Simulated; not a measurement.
# Magnons of FeBiO₃

FeBiO₃, triclinic, space group P1 (No. 1); a = 5.577 Å, b = 5.577 Å, c = 5.629 Å, α = 119.7°, β = 90.0° and γ = 120.0°. Magnons computed with PBEsol with a Hubbard term (U − J = 4.5 eV on Fe, a chosen value on which the result depends), from exchange couplings between the atomic moments.

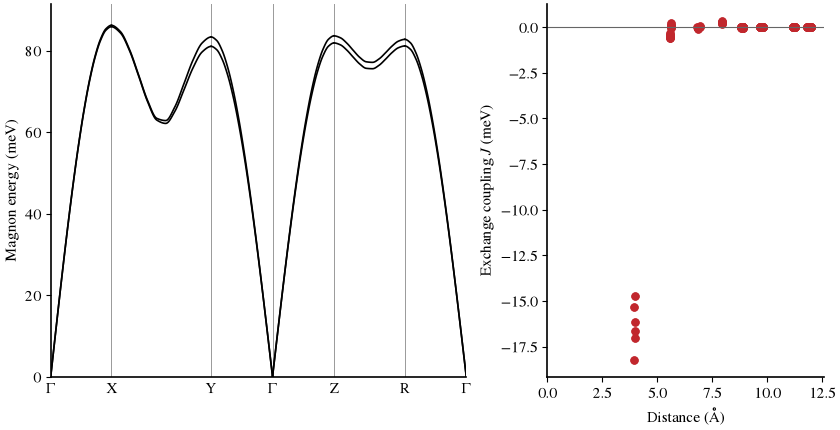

The order computed is antiferromagnetic, with moments of 3.77 μB on Fe. It is the lowest of the few orders that were tried for this material, which needn't be the order found in nature. Two branches, one for each magnetic atom of the cell, reach up to 86.2 meV, at X. From Γ towards X the energy starts out roughly in proportion to the wavevector, as it should in an antiferromagnet. The right-hand panel shows the strongest couplings. The largest, −18.2 meV between Fe atoms 3.95 Å apart, favours antiparallel moments. Energies are minus the sum of J e·e′ over all pairs, each counted twice, with unit vectors e. The calculation knows no magnetic anisotropy, which would open a small gap at Γ.

Cost of the run (SCF, exchange couplings and bands, from a saved state, PBEsol+U, spin-polarised, FeBiO3, 10 atoms, k-mesh 6×6×6, cutoff 420 eV): 13 min of wall time on 8 threads of Arm Neoverse V1, shared host. The earlier runs whose files it reads are not counted.
